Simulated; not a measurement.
**Run report: CH6FSi2, single-point calculation**

System: CH6FSi2, multiplicity 2.
Method: UKS B2PLYP/def2-TZVPD.

The geometry comes from this level: PBE0-D4/def2-TZVP. Figures and captions count atoms from 1; the log counts them from 0 in places.

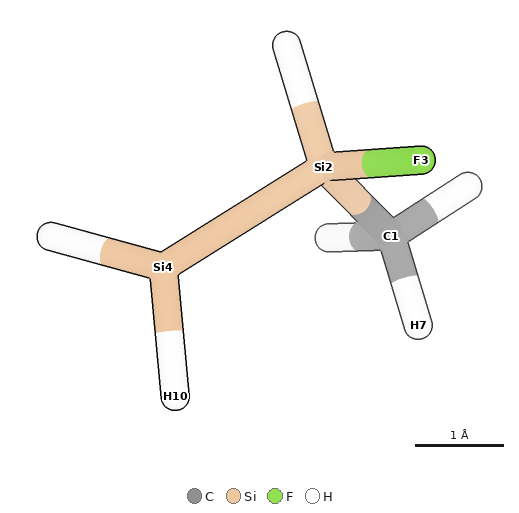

The input geometry (stick view, seen at a tilt; atoms are numbered from 1 in the order of the input).

**Input file**
```yaml
crystal:
  periodic: [false, false, false]
  atoms:
    - {symbol: C, position_ang: [0.076513, 1.465611, 0.241162]}
    - {symbol: Si, position_ang: [-0.388544, -0.284923, 0.666014]}
    - {symbol: F, position_ang: [0.263750, -0.631790, 2.095409]}
    - {symbol: Si, position_ang: [0.343785, -1.879094, -0.871093]}
    - {symbol: H, position_ang: [-0.393673, 1.763053, -0.699696]}
    - {symbol: H, position_ang: [-0.259764, 2.149292, 1.025285]}
    - {symbol: H, position_ang: [1.157797, 1.569823, 0.130163]}
    - {symbol: H, position_ang: [-1.863416, -0.419397, 0.808925]}
    - {symbol: H, position_ang: [-0.587154, -2.077677, -2.016195]}
    - {symbol: H, position_ang: [1.733906, -1.705899, -1.376873]}
basis:
  gaussian: {orbitals: def2-TZVPD}
magnetization: {spin_polarized: true, initial_magnetization: 1}
hamiltonian: {xc: {name: B2PLYP}}
output: {forces: true}
```

Run on 4 threads of AMD EPYC, 23 GiB of memory available, shared host.

Run as:
```bash
dft run in.yaml --threads 4 --pin off --events-out ev --progress --plain --max-ram 10444MiB
```

**Log**
```
Functional definition: B2PLYP
  name "B2PLYP"
  cite "Grimme, J. Chem. Phys. 124, 034108 (2006) doi:10.1063/1.2148954"
  cite "Becke, Phys. Rev. A 38, 3098 (1988) doi:10.1103/PhysRevA.38.3098"
  cite "Lee, Yang & Parr, Phys. Rev. B 37, 785 (1988) doi:10.1103/PhysRevB.37.785"
  parameter a = 0.53
  parameter c = 0.27
  exchange = (1 - a)*b88_x + a*exact_x
  correlation = (1 - c)*lyp_c + c*(mp2_os + mp2_ss)
1464 factors; integrals over basis functions are off by at most 9.6e-4 eV
mean field evaluation 1: about -19590.3648 eV, gradient 3.3e1 eV
mean field evaluation 2: about -19590.3943 eV, gradient 3.3e1 eV
mean field evaluation 4: about -19594.7357 eV, gradient 3.3e0 eV
mean field evaluation 8: about -19594.7835 eV, gradient 3.0e-1 eV
mean field evaluation 16: about -19594.7846 eV, gradient 4.7e-4 eV
mean field -19594.78461170 eV, -720.0950526578 hartree, gradient 5.0e-6 eV, S^2 0.755732; 0 other end points of the search recorded, 0 dependent functions left out
12 core orbitals not correlated: weight in the atoms' cores, before any rotation towards them, 1.000 or more for the frozen orbitals, at most 0.000 for the correlated occupied ones
reference -19594.78480748 eV, -720.0950598526 hartree; 13, 12 occupied and 192, 193 virtual orbitals, 1464 factors
second order -21.09585142 eV of doubles, -0.00000000 eV of singles
the calculation of the forces begins
Total energy: -19600.48068736 eV, -720.3043795775 hartree
Atom 0 at     0.076513     1.465611     0.241162 Å, force     0.015668     0.098229    -0.004717 eV/Å
Atom 1 at    -0.388544    -0.284923     0.666014 Å, force    -0.230733    -0.010776    -0.109217 eV/Å
Atom 2 at     0.263750    -0.631790     2.095409 Å, force     0.066574    -0.036592     0.151662 eV/Å
Atom 3 at     0.343785    -1.879094    -0.871093 Å, force     0.060056    -0.090103    -0.161404 eV/Å
Atom 4 at    -0.393673     1.763053    -0.699696 Å, force     0.024639     0.004358     0.040362 eV/Å
Atom 5 at    -0.259764     2.149292     1.025285 Å, force     0.021708    -0.014194    -0.044237 eV/Å
Atom 6 at     1.157797     1.569823     0.130163 Å, force    -0.047543     0.012211     0.003730 eV/Å
Atom 7 at    -1.863416    -0.419397     0.808925 Å, force     0.127652     0.016151    -0.000282 eV/Å
Atom 8 at    -0.587154    -2.077677    -2.016195 Å, force     0.074258     0.025867     0.085289 eV/Å
Atom 9 at     1.733906    -1.705899    -1.376873 Å, force    -0.112278    -0.005152     0.038814 eV/Å
Dipole moment:    -0.056384     0.221404    -0.242959 e Å
```

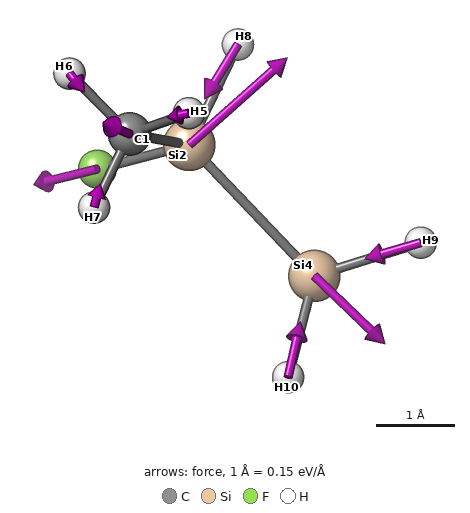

Forces on the atoms as pink arrows (ball-and-stick view, seen at an oblique angle; atoms are numbered from 1 in the order of the input). The largest act on Si2 (0.26 eV/Å); Si4 (0.19 eV/Å); F3 (0.17 eV/Å); H8 (0.13 eV/Å), among others. The geometry is not a stationary point of this energy.

**Summary**

```json
{"quantity": "outcome", "value": "converged"}
{"quantity": "total energy", "value": "−19600.4807 eV"}
{"quantity": "mean-field energy", "value": "−19594.7848 eV"}
{"quantity": "⟨S²⟩", "value": "0.756"}
{"quantity": "SCF solution under orbital rotations", "value": "stable"}
{"quantity": "largest force (length of the vector)", "value": "0.256 eV/Å"}
{"quantity": "dipole moment", "value": "1.60 D"}
{"quantity": "wall time", "value": "16 s (CPU time 60 s)"}
{"quantity": "peak memory", "value": "1.1 GiB"}
```
